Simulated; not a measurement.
# C₂H₄SZn: one molecule under many settings, part 2 of 2

Gaussian basis; the settings change from run to run.

## Step 7: wPBEh/ANO-RCC-VTZP

Set apart from the defaults: multiplicity 3, atoms shaken by 0.15 Å.

The input, in.yaml:

```yaml
crystal:
  periodic: [false, false, false]
  atoms:
    - {symbol: C, position_ang: [0.110688, 0.925697, -0.267955]}
    - {symbol: C, position_ang: [0.459862, -0.021545, 0.285323]}
    - {symbol: S, position_ang: [1.427840, -0.592805, 0.272627]}
    - {symbol: Zn, position_ang: [-0.906150, -1.714198, 0.291852]}
    - {symbol: H, position_ang: [-0.387026, 1.354369, -0.989333]}
    - {symbol: H, position_ang: [-0.280381, 1.638364, 0.432903]}
    - {symbol: H, position_ang: [0.935610, 1.974122, -0.298021]}
    - {symbol: H, position_ang: [-1.841922, -3.103419, 0.577059]}
basis:
  gaussian: {orbitals: ANO-RCC-VTZP}
magnetization: {spin_polarized: true, initial_magnetization: 2}
hamiltonian: {xc: {name: wPBEh}}
output: {forces: true}
```

Command:

```console
> dft run in.yaml --threads 4 --pin off --events-out ev --progress --plain --max-ram 10444MiB
```

Standard output (excerpt; [...] marks lines left out):

```text
Functional definition: wPBEh
  name "wPBEh"
  cite "Heyd, Scuseria & Ernzerhof, J. Chem. Phys. 118, 8207 (2003) doi:10.1063/1.1564060"
  cite "Krukau, Vydrov, Izmaylov & Scuseria, J. Chem. Phys. 125, 224106 (2006) doi:10.1063/1.2404663"
  cite "Heyd & Scuseria, J. Chem. Phys. 120, 7274 (2004) doi:10.1063/1.1668634"
  cite "Ernzerhof & Perdew, J. Chem. Phys. 109, 3313 (1998) doi:10.1063/1.476928"
  cite "Perdew, Burke & Ernzerhof, Phys. Rev. Lett. 77, 3865 (1996) doi:10.1103/PhysRevLett.77.3865"
  parent pbe
[...]
1670 factors; their error is unknown
92 factors; integrals over basis functions are off by at most 3.1e-6 eV
[...]
mean field -61842.24251913 eV, -2272.6604944004 hartree, gradient 3.3e-6 eV, S^2 2.012339; 4 other end points of the search recorded, 0 dependent functions left out
[...]
reference -61842.24259862 eV, -2272.6604973217 hartree; 32, 30 occupied and 177, 179 virtual orbitals, 1670 factors
Total energy: -61842.24259862 eV, -2272.6604973217 hartree
Relativity: scalar
Atom 0 at     0.110688     0.925697    -0.267955 Å, force    -5.194530    22.288010    -4.263423 eV/Å
Atom 1 at     0.459862    -0.021545     0.285323 Å, force   -57.354561    23.207524     6.292264 eV/Å
Atom 2 at     1.427840    -0.592805     0.272627 Å, force    68.026174   -43.138941     1.663468 eV/Å
Atom 3 at    -0.906150    -1.714198     0.291852 Å, force    -0.970435    -1.796331     0.262066 eV/Å
Atom 4 at    -0.387026     1.354369    -0.989333 Å, force    -3.257166     0.025145    -5.049327 eV/Å
Atom 5 at    -0.280381     1.638364     0.432903 Å, force    -1.686427     0.765887     1.477698 eV/Å
Atom 6 at     0.935610     1.974122    -0.298021 Å, force    -0.017634    -2.265163    -0.271621 eV/Å
Atom 7 at    -1.841922    -3.103419     0.577059 Å, force     0.454579     0.913869    -0.111124 eV/Å
Dipole moment:    -0.115294     0.347750     0.030986 e Å
```

Wall time 42 s (4 threads of Arm Neoverse V1, shared host); peak memory 1.5 GiB.

Largest force 80.569 eV/Å, dipole 1.77 D, ⟨S²⟩ 2.012.

## Step 8: r2SCAN/def2-SVPD

Options: charge +1, multiplicity 2, atoms shaken by 0.08 Å, D3(BJ) with three-body dispersion, high accuracy, the search for lower states set to off.

The input, in.yaml:

```yaml
crystal:
  periodic: [false, false, false]
  atoms:
    - {symbol: C, position_ang: [0.196533, 1.148187, -0.250694]}
    - {symbol: C, position_ang: [0.182108, -0.157391, 0.133687]}
    - {symbol: S, position_ang: [1.735425, -0.866212, 0.231651]}
    - {symbol: Zn, position_ang: [-0.860636, -1.757920, 0.290567]}
    - {symbol: H, position_ang: [-0.542551, 1.298289, -1.200670]}
    - {symbol: H, position_ang: [-0.229932, 1.655253, 0.592236]}
    - {symbol: H, position_ang: [1.231254, 1.656251, -0.269621]}
    - {symbol: H, position_ang: [-1.440796, -3.093893, 0.597095]}
basis:
  gaussian: {orbitals: def2-SVPD}
total_charge: 1
magnetization: {spin_polarized: true, initial_magnetization: 1}
hamiltonian: {xc: {name: r2SCAN}, dispersion: d3bjatm}
accuracy: high
scf: {lower_state_search: off}
output: {forces: true}
```

Launched as before.

Standard output (excerpt; [...] marks lines left out):

```text
Functional definition: r2SCAN
  name "r2SCAN"
  cite "Furness, Kaplan, Ning, Perdew & Sun, J. Phys. Chem. Lett. 11, 8208 (2020) doi:10.1021/acs.jpclett.0c02405"
  cite "Furness, Kaplan, Ning, Perdew & Sun, J. Phys. Chem. Lett. 11, 9248 (2020) doi:10.1021/acs.jpclett.0c03077"
  parent r2scan
[...]
2633 factors; integrals over basis functions are off by at most 4.6e-9 eV
[...]
mean field -61370.32666914 eV, -2255.3179067895 hartree, gradient 6.6e-8 eV, S^2 0.761037; 0 other end points of the search recorded, 0 dependent functions left out
[...]
reference -61370.32668396 eV, -2255.3179073342 hartree; 31, 30 occupied and 102, 103 virtual orbitals, 2633 factors
Total energy: -61370.37696283 eV, -2255.3197550484 hartree
Atom 0 at     0.196533     1.148187    -0.250694 Å, force    -0.185376     4.631711    -2.900458 eV/Å
Atom 1 at     0.182108    -0.157391     0.133687 Å, force     3.931563    -4.459298     0.242017 eV/Å
Atom 2 at     1.735425    -0.866212     0.231651 Å, force    -1.575188     0.254663     0.311830 eV/Å
Atom 3 at    -0.860636    -1.757920     0.290567 Å, force    -0.950117    -0.698164     0.376404 eV/Å
Atom 4 at    -0.542551     1.298289    -1.200670 Å, force     1.626015     0.157118     2.079009 eV/Å
Atom 5 at    -0.229932     1.655253     0.592236 Å, force    -1.300196     1.003163     0.768659 eV/Å
Atom 6 at     1.231254     1.656251    -0.269621 Å, force    -1.387324    -0.654556    -0.809536 eV/Å
Atom 7 at    -1.440796    -3.093893     0.597095 Å, force    -0.159377    -0.234636    -0.067926 eV/Å
Dipole moment:     0.208458     0.742909    -0.158651 e Å
Checks for a lower state left out: stability, starts, cluster_reference, orbital_swaps, neighbouring_geometries, increment
```

Run time: 14 s. Hardware: 4 threads of Arm Neoverse V1, shared host.

Largest force 5.950 eV/Å, ⟨S²⟩ 0.761.

## Step 9: LC-wPBE/STO-3G

Set apart from the defaults: charge -1, multiplicity 2, atoms shaken by 0.08 Å, high accuracy, the search for lower states set to off.

The input, in.yaml:

```yaml
crystal:
  periodic: [false, false, false]
  atoms:
    - {symbol: C, position_ang: [0.216581, 1.194928, -0.239134]}
    - {symbol: C, position_ang: [0.282063, -0.336953, 0.075991]}
    - {symbol: S, position_ang: [1.808830, -1.079135, 0.136893]}
    - {symbol: Zn, position_ang: [-0.847627, -1.782726, 0.318714]}
    - {symbol: H, position_ang: [-0.592176, 1.427226, -1.161949]}
    - {symbol: H, position_ang: [-0.554512, 1.787416, 0.603188]}
    - {symbol: H, position_ang: [1.203109, 1.742176, -0.374978]}
    - {symbol: H, position_ang: [-1.587561, -2.957435, 0.592195]}
basis:
  gaussian: {orbitals: STO-3G}
total_charge: -1
magnetization: {spin_polarized: true, initial_magnetization: 1}
hamiltonian: {xc: {name: LC-wPBE}}
accuracy: high
scf: {lower_state_search: off}
output: {forces: true}
```

Launched as before.

Standard output (excerpt; [...] marks lines left out):

```text
Functional definition: LC-wPBE
  name "LC-wPBE"
  cite "Vydrov & Scuseria, J. Chem. Phys. 125, 234109 (2006) doi:10.1063/1.2409292"
  cite "Heyd & Scuseria, J. Chem. Phys. 120, 7274 (2004) doi:10.1063/1.1668634"
  cite "Ernzerhof & Perdew, J. Chem. Phys. 109, 3313 (1998) doi:10.1063/1.476928"
  cite "Perdew, Burke & Ernzerhof, Phys. Rev. Lett. 77, 3865 (1996) doi:10.1103/PhysRevLett.77.3865"
  parent pbe
[...]
732 factors; integrals over basis functions are off by at most 4.8e-9 eV
296 factors; integrals over basis functions are off by at most 9.9e-9 eV
[...]
mean field -60667.30649327 eV, -2229.4823918503 hartree, gradient 1.9e-8 eV, S^2 1.132370; 0 other end points of the search recorded, 0 dependent functions left out
[...]
reference -60667.30649327 eV, -2229.4823918504 hartree; 32, 31 occupied and 9, 10 virtual orbitals, 732 factors
Total energy: -60667.30649327 eV, -2229.4823918504 hartree
Atom 0 at     0.216581     1.194928    -0.239134 Å, force    -6.691982     2.120115     0.357872 eV/Å
Atom 1 at     0.282063    -0.336953     0.075991 Å, force    -4.882554    -3.277926     0.396660 eV/Å
Atom 2 at     1.808830    -1.079135     0.136893 Å, force    -0.332427    -1.836711     0.342907 eV/Å
Atom 3 at    -0.847627    -1.782726     0.318714 Å, force     4.645226     4.518628    -0.680651 eV/Å
Atom 4 at    -0.592176     1.427226    -1.161949 Å, force     3.425199    -0.832410     2.084245 eV/Å
Atom 5 at    -0.554512     1.787416     0.603188 Å, force     3.608870    -1.830887    -2.251650 eV/Å
Atom 6 at     1.203109     1.742176    -0.374978 Å, force    -1.291888    -0.631070     0.160763 eV/Å
Atom 7 at    -1.587561    -2.957435     0.592195 Å, force     1.519556     1.770262    -0.410146 eV/Å
Dipole moment:    -0.227620     0.074921    -0.008359 e Å
Checks for a lower state left out: stability, starts, cluster_reference, orbital_swaps, neighbouring_geometries, increment
```

It took 15 s on 4 threads of Arm Neoverse V1, shared host.

Largest force 7.029 eV/Å, ⟨S²⟩ 1.132. The spin excess of 0.38 shows a contaminated determinant.

## Step 10: CAM-B3LYP/STO-3G

Set apart from the defaults: D4 dispersion.

The input, in.yaml:

```yaml
crystal:
  periodic: [false, false, false]
  atoms:
    - {symbol: C, position_ang: [0.157845, 1.211035, -0.246330]}
    - {symbol: C, position_ang: [0.320093, -0.230528, 0.044792]}
    - {symbol: S, position_ang: [1.775464, -0.957645, 0.183259]}
    - {symbol: Zn, position_ang: [-0.856305, -1.743387, 0.358568]}
    - {symbol: H, position_ang: [-0.435715, 1.335989, -1.159195]}
    - {symbol: H, position_ang: [-0.428282, 1.682472, 0.550789]}
    - {symbol: H, position_ang: [1.114600, 1.729068, -0.355588]}
    - {symbol: H, position_ang: [-1.647700, -3.026994, 0.623694]}
basis:
  gaussian: {orbitals: STO-3G}
hamiltonian: {xc: {name: CAM-B3LYP}, dispersion: d4}
output: {forces: true}
```

The command is unchanged.

Standard output (excerpt; [...] marks lines left out):

```text
Functional definition: CAM-B3LYP
  name "CAM-B3LYP"
  cite "Yanai, Tew & Handy, Chem. Phys. Lett. 393, 51 (2004) doi:10.1016/j.cplett.2004.06.011"
  cite "Iikura, Tsuneda, Yanai & Hirao, J. Chem. Phys. 115, 3540 (2001) doi:10.1063/1.1383587"
  cite "Becke, Phys. Rev. A 38, 3098 (1988) doi:10.1103/PhysRevA.38.3098"
  cite "Lee, Yang & Parr, Phys. Rev. B 37, 785 (1988) doi:10.1103/PhysRevB.37.785"
  cite "Vosko, Wilk & Nusair, Can. J. Phys. 58, 1200 (1980) doi:10.1139/p80-159"
[...]
  # Exact exchange under (alpha + beta erf(omega r))/r, Becke's under what is left of 1/r.
[...]
452 factors; integrals over basis functions are off by at most 4.2e-4 eV
172 factors; integrals over basis functions are off by at most 4.9e-6 eV
[...]
mean field -60680.00203437 eV, -2229.9489443804 hartree, gradient 2.3e-9 eV, S^2 0.000000; 6 other end points of the search recorded, 0 dependent functions left out
[...]
reference -60680.00212623 eV, -2229.9489477561 hartree; 31, 31 occupied and 10, 10 virtual orbitals, 452 factors
Total energy: -60680.15829212 eV, -2229.9546867467 hartree
Atom 0 at     0.157845     1.211035    -0.246330 Å, force    -0.821592     1.293864    -0.258742 eV/Å
Atom 1 at     0.320093    -0.230528     0.044792 Å, force    -4.503695    -5.476613     1.139325 eV/Å
Atom 2 at     1.775464    -0.957645     0.183259 Å, force    -0.070963    -1.522139     0.308834 eV/Å
Atom 3 at    -0.856305    -1.743387     0.358568 Å, force     3.269743     1.919240    -0.411990 eV/Å
Atom 4 at    -0.435715     1.335989    -1.159195 Å, force     0.027102     0.173411    -0.255192 eV/Å
Atom 5 at    -0.428282     1.682472     0.550789 Å, force     0.029202     0.258933     0.167820 eV/Å
Atom 6 at     1.114600     1.729068    -0.355588 Å, force     0.124100     0.154338    -0.031459 eV/Å
Atom 7 at    -1.647700    -3.026994     0.623694 Å, force     1.946104     3.198966    -0.658596 eV/Å
Dipole moment:    -0.127052     0.107932    -0.021306 e Å
```

It took 15 s on 4 threads of Arm Neoverse V1, shared host.

Largest force 7.182 eV/Å, dipole 0.81 D.

## Step 11: The runs in one table

```csv
level,charge,multiplicity,geometry,functions,energy (eV),time
PBE0-DH/cc-pVDZ,0,1,shaken,109,-61378.500,20 s
SVWN5/pcseg-2,1,2,shaken,206,-61252.154,8.5 s
PBEsol/cc-pVTZ,0,1,relaxed,218,-61316.884,2.6 s
LC-wPBE/STO-3G,0,1,relaxed,41,-60668.933,51 s
revPBE/cc-pVTZ-DK,0,1,relaxed,218,-61870.153,2.8 s
wPBEh/ANO-RCC-VTZP,0,3,shaken,209,-61842.243,42 s
r2SCAN/def2-SVPD,1,2,shaken,133,-61370.377,14 s
LC-wPBE/STO-3G,-1,2,shaken,41,-60667.306,15 s
CAM-B3LYP/STO-3G,0,1,relaxed,41,-60680.158,15 s
```

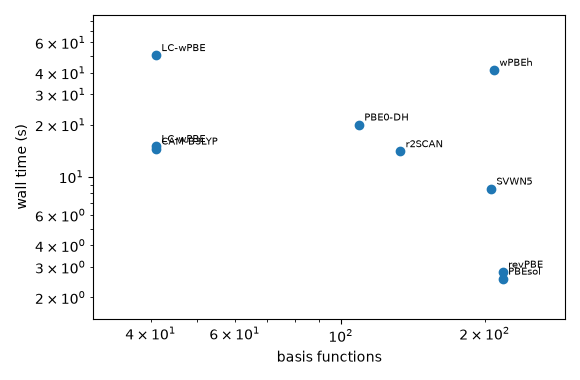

Wall time against the number of basis functions (shared host).

## Step 12: Outcome

The summary covers parts 1 to 2.

| quantity | value |
| --- | --- |
| runs | 9 |
| quickest | PBEsol/cc-pVTZ, 2.6 s |
| slowest | LC-wPBE/STO-3G, 51 s |
| spread of total energies, same state and geometry | 1201.2 eV |
| dipole, same state and geometry | 0.81 to 2.21 D |

**Reading.** LC-wPBE/STO-3G took 20 times as long as PBEsol/cc-pVTZ. The jobs differ in tasks and options as well as level. The totals spread over 1201 eV; they can't be compared across methods or bases. Some of these runs are scalar-relativistic and others not, which shifts the totals of all-electron atoms past neon by several eV an atom and more; core potentials, where a basis has them, take the core out of the total altogether. At the PBE0-D4/def2-TZVP geometry and in the same state, the sound runs without point charges leave forces up to 7.18 eV/Å (CAM-B3LYP/STO-3G). At that geometry and state the dipole changes by 174 % between the lowest and highest value.
